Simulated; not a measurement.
## Sr3CaN2Cl2: an electron-density study

Space group Cm. The cell comes from a database of computed structures, not from a measurement.

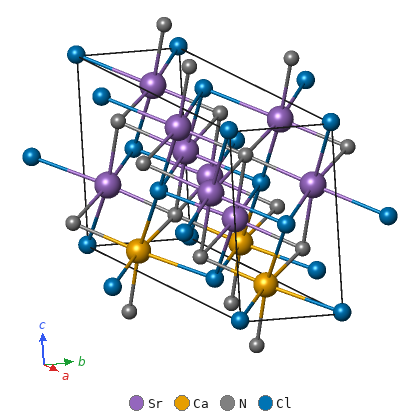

The conventional cell.

Input

```
crystal:
  lattice:
    - [0.0, 3.85091, 0.0]
    - [-1.040579, 0.0, 6.591495]
    - [7.111679, -1.925455, 0.0]
  atoms:
    - { symbol: Sr, position: [0.849561, 0.618533, 0.699122] }
    - { symbol: Sr, position: [0.156766, 0.384834, 0.313532] }
    - { symbol: Sr, position: [0.654192, 0.885358, 0.308384] }
    - { symbol: Ca, position: [0.338279, 0.109938, 0.676558] }
    - { symbol: "N", position: [0.753954, 0.24511, 0.507908] }
    - { symbol: "N", position: [0.252145, 0.757432, 0.50429] }
    - { symbol: Cl, position: [0.499557, 0.492107, 0.999114] }
    - { symbol: Cl, position: [0.995547, 0.006688, 0.991094] }
basis:
  ecutwfc: 500
  fft_grid_basis: typed
kpoints:
  mp_grid: { grid: [8, 4, 8] }
hamiltonian:
  xc: r2scan
  pseudopotentials: { kind: paw }
scf:
  occupations: { method: gaussian, width: 0.05 }
output:
  forces: true
  stress: true
  eigenvalues: true
  bader: true
  write_density: true
  volumetric_format: npy
  elf: true
```

Run with:

```sh
dft run input.yaml --threads 2 --pin off --max-ram 4096MiB --backend cpu --events-out ev --progress --plain --runs-dir out
```

The picture shows the conventional cell (a = 14.22 Å, b = 3.85 Å, c = 6.67 Å, α = 90.00°, β = 98.97°, γ = 90.00°).

These are results of DFT r2SCAN, scalar-relativistic, plane waves, PAW, not measurements.

Core electrons are frozen (PAW), so the maps are meaningful between the atoms, not at the nuclei.

## 1. Bonding charge

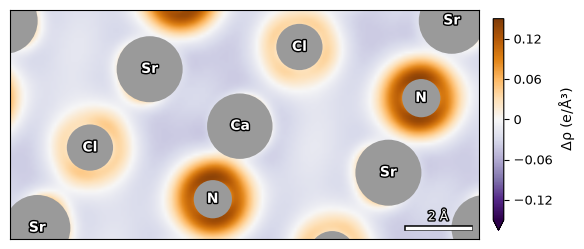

Deformation density (self-consistent density less superposed neutral spherical atoms): a map on the (010) plane of the conventional cell, with grey discs over the atomic cores. Cores are masked to 1.0 Å (Sr), 1.0 Å (Ca), 0.6 Å (N) and 0.7 Å (Cl).

> Describe the bonding charge.

Ca–N (2.48 Å): Δρ is +0.05 e/Å³ at the midpoint (close to a masked core, so read it with care).
- N–Sr (2.59 Å): Δρ is +0.03 e/Å³ at the midpoint.
- Cl–Sr (3.06 Å): Δρ is about zero at the midpoint, so little or no bond charge builds up halfway.
- Ca–Cl (3.11 Å): Δρ is −0.012 e/Å³ at the midpoint, so little or no bond charge builds up halfway.
- Over the whole cell, outside the masked cores, the largest gain lies at the edge of the masked core of N, and the largest loss, 0.04 e/Å³, lies 1.4 Å from a calcium nucleus.
- In all about 0.30 e an atom is rearranged against the free atoms.
- Bader charges: Sr +1.44, Ca +1.46, N −2.03 and Cl −0.87 e.

## 2. Change of volume

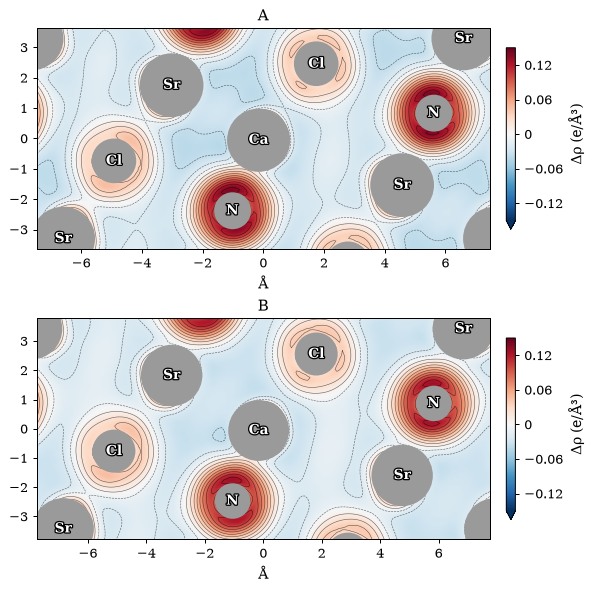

Sr3CaN2Cl2: deformation density on the (010) plane of the conventional cell at two volumes, with the same fractional coordinates and one colour scale. Grey discs cover the cores.

> How do the two volumes compare, and how does the bonding charge respond?

B is the larger cell: B has 112 % of the volume of A.
- From A to B, N–Sr goes from 2.59 to 2.69 Å, and Δρ at its midpoint from +0.032 to +0.029 e/Å³.
- From A to B, Cl–Sr goes from 3.06 to 3.17 Å, and Δρ at its midpoint from −0.001 to −0.004 e/Å³.
- The pressure is −1.3 GPa in A and −6.1 GPa in B.
- Bader charges in A: Sr +1.44, Ca +1.46, N −2.03 and Cl −0.87 e; in B: Sr +1.47, Ca +1.49, N −2.06 and Cl −0.89 e.
- The rearranged charge is 0.30 e an atom in A and 0.30 e in B.
- The scaled cell isn't relaxed: forces reach 0.6 eV/Å.

## 3. Taking out a sublattice

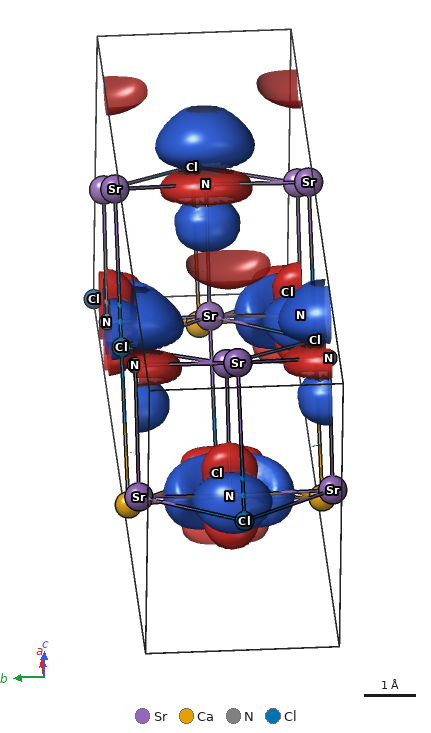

Density of the crystal less the densities of its Ca sublattice and of the rest (Sr, N and Cl), each computed alone with the atoms in place (the rest with spin, the Ca sublattice without): blue surfaces at +0.03 and red ones at −0.03 e/Å³, in the conventional cell seen at an oblique angle (the regions close to the nuclei are left out). Cores are masked to 1.0 Å (Sr), 1.0 Å (Ca), 0.6 Å (N) and 0.7 Å (Cl).

> What does the difference density show?

Over the whole cell, outside the masked cores, the largest gain, 0.23 e/Å³, lies 0.7 Å from a nitrogen nucleus, and the largest loss lies at the edge of the masked core of N.
- About 1.0 e is rearranged for each Ca atom.
- By Bader's partition Ca carries +1.46 e, so it gives electrons to the rest.

> What is E(crystal) − E(Ca sublattice) − E(rest) for each Ca atom?

E(crystal) − E(Ca sublattice) − E(rest) is −7.2 eV for each Ca atom (negative: bound). The references are the frozen sublattices, not the elements, so this isn't a formation energy. A moment in a sublattice run without spin would make it less negative.

## 4. Putting it together

The two pressures give a mean stiffness −ΔP/Δln V of about 42 GPa over this range, with the atoms held at their fractional positions.

Run times: 2.7 min (base cell), 2.8 min (scaled cell), 8.5 min (the rest) and 28 s (sublattice Ca), on 2 threads of Arm Neoverse N1, on a shared host.
